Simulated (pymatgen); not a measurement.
# X-ray and neutron powder patterns of V₃AsN

V₃AsN (space group Cmcm, No. 63); a = 3.116 Å, b = 10.228 Å and c = 7.551 Å (computed by DFT). The two patterns below are simulations from the same structure, for Fe Kα radiation (1.9373 Å) and neutrons of 1.225 Å (without magnetic scattering). The axis Q = 4π sin θ/λ doesn’t depend on the wavelength, so lines of the same planes stand at the same place.

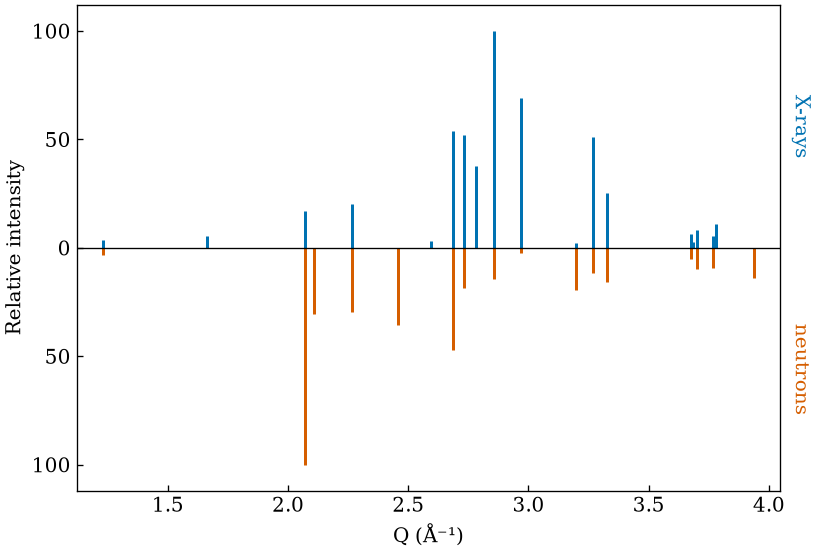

In the range that both cover, (131) (d = 2.200 Å) is the strongest line with X-rays and (022) (d = 3.038 Å) with neutrons. (022) goes from 17 % with X-rays to 100 % with neutrons. (131) goes from 100 % with X-rays to 14 % with neutrons. X-rays scatter from electrons, so As with 33 of them outweighs N with 7, and the atoms' scattering falls off towards high Q. Neutrons scatter from nuclei, without such a fall-off, and with scattering lengths that have nothing to do with the number of electrons: 6.6 fm for As, −0.4 fm for V and 9.4 fm for N. The negative sign of V means a phase opposite to that of the other nuclei. The X-ray pattern was computed with the atoms at rest, the neutron pattern with B factors of 1.1 to 1.6 Å². Both patterns are scaled to their strongest line in the range shown; lines under about 2 % are missing. The run says nothing on whether this crystal structure is the stable one.

Wall times of the underlying runs (pymatgen, V3AsN), all on 1 thread of Intel Xeon 6975P-C (Granite Rapids), shared host:

| run | wall time |
| --- | --- |
| X-ray powder pattern | 2.2 s |
| neutron powder pattern | 2.5 s |
